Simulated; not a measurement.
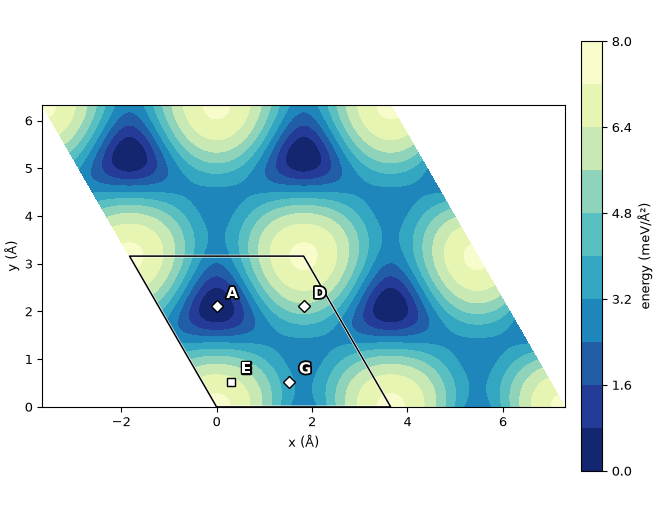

A bilayer of two ZrS₂ sheets (1T type) (6 atoms in the cell). 
- The upper layer of a bilayer is slid over the lower one; relaxed at each slide: the heights of all atoms; the origin of the map has S4 above S3.
- Places are given modulo a cell vector. The map is drawn in real space over the plane of the slide.
- The grid has 6 × 6 points; 10 points were computed and 26 follow by symmetry.
- Energies: meV/Å², counted from the lowest grid point.
- Method: DFT PBE+D3(BJ), scalar-relativistic, plane waves, PAW. Settings: cutoff 420 eV, k-mesh 9×9×1, gaussian smearing 0.05 eV, no spin polarisation.

In the figure: filled contours, the outline of one cell of the 2 × 2 shown, lettered points. Between grid points the surface is interpolated.

> Rank the lettered points by energy, lowest first.

A (0.0 meV/Å²), G (3.4 meV/Å²), D (5.4 meV/Å²), E (6.6 meV/Å²).

> What kind of point is each of A, D: minimum, saddle, maximum or slope?

A: minimum; D: on a slope. (In these two coordinates alone; a stationary point may lie a little off the grid point.)

Run time: the run behind this (6 atoms in its input) took 17 min of wall time on one thread of Arm Neoverse V1. The command was `dft run input.yaml --threads 1 --pin off --max-ram 3072MiB --backend cpu --events-out ev --progress --plain --runs-dir out`. The host was shared, so the time is rough. The program was a development build.
